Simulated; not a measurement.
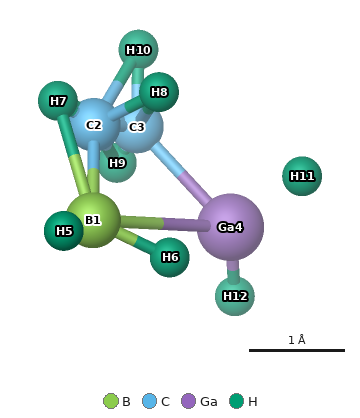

*The structure as given in the input (ball-and-stick view, seen at a tilt; atoms are numbered from 1 in the order of the input). Sticks mark near contacts.*

Run report: C2H8BGa, single-point calculation

The run: single-point calculation of C2H8BGa. Method and program: RKS B2GP-PLYP/def2-TZVP.

Some settings of this run were made unusual or wrong on purpose. The geometry comes from this level: PBE0-D4/def2-TZVP.

The input
```yaml
crystal:
  periodic: [false, false, false]
  atoms:
    - {symbol: B, position_ang: [-0.719845, 0.927047, 0.230042]}
    - {symbol: C, position_ang: [-0.433072, 0.018805, -0.698943]}
    - {symbol: C, position_ang: [-0.049218, -0.672879, -0.520271]}
    - {symbol: Ga, position_ang: [0.544822, -0.532572, 0.799046]}
    - {symbol: H, position_ang: [-1.025963, 1.312323, 0.228874]}
    - {symbol: H, position_ang: [-0.095748, 0.692692, 0.867914]}
    - {symbol: H, position_ang: [-0.694699, 0.300860, -1.066461]}
    - {symbol: H, position_ang: [0.360111, 0.596164, -0.813612]}
    - {symbol: H, position_ang: [-0.393824, -1.014672, -0.220291]}
    - {symbol: H, position_ang: [0.224416, -0.773934, -1.279320]}
    - {symbol: H, position_ang: [1.474974, 0.187943, 0.521669]}
    - {symbol: H, position_ang: [0.321981, -1.074446, 1.512664]}
basis:
  gaussian: {orbitals: def2-TZVP}
hamiltonian: {xc: {name: B2GP-PLYP}}
```

Run on 4 threads of Intel Xeon @ 2.80GHz, 23 GiB of memory available, shared host.

Run as:
```bash
dft run in.yaml --threads 4 --pin off --events-out ev --progress --plain --max-ram 10444MiB
```

Log
```
Functional definition: B2GP-PLYP
  name "B2GP-PLYP"
  cite "Karton, Tarnopolsky, Lamère, Schatz & Martin, J. Phys. Chem. A 112, 12868 (2008) doi:10.1021/jp801805p"
  cite "Becke, Phys. Rev. A 38, 3098 (1988) doi:10.1103/PhysRevA.38.3098"
  cite "Lee, Yang & Parr, Phys. Rev. B 37, 785 (1988) doi:10.1103/PhysRevB.37.785"
  parameter a = 0.65
  parameter c = 0.36
  exchange = (1 - a)*b88_x + a*exact_x
  correlation = (1 - c)*lyp_c + c*(mp2_os + mp2_ss)
1275 factors; integrals over basis functions are off by at most 8.5e-4 eV
mean field evaluation 1: about -55074.9726 eV, gradient 1.5e2 eV
mean field evaluation 2: about -55075.0948 eV, gradient 1.5e2 eV
mean field evaluation 4: about -55108.2612 eV, gradient 3.0e1 eV
mean field evaluation 8: about -55110.6292 eV, gradient 8.4e-1 eV
mean field evaluation 16: about -55110.6352 eV, gradient 2.2e-3 eV
mean field -55110.63520637 eV, -2025.2784885037 hartree, gradient 4.6e-6 eV, S^2 0.000000; 0 other end points of the search recorded, 0 dependent functions left out
12 core orbitals not correlated: weight in the atoms' cores, before any rotation towards them, 1.000 or more for the frozen orbitals, at most 0.000 for the correlated occupied ones
reference -55110.63532733 eV, -2025.2784929491 hartree; 16, 16 occupied and 161, 161 virtual orbitals, 1275 factors
second order -24.17354953 eV of doubles, -0.00000000 eV of singles
Total energy: -55119.33780516 eV, -2025.5983031106 hartree
```

Outcome

| quantity | value |
| --- | --- |
| outcome | converged |
| total energy | −55119.3378 eV |
| mean-field energy | −55110.6353 eV |
| SCF solution under orbital rotations | stable |
| wall time | 4.5 s (CPU time 16 s) |
| peak memory | 0.5 GiB |

The input was spoiled on purpose: squeeze. The run converged all the same; its numbers are those of the faulty input and shouldn't be used.
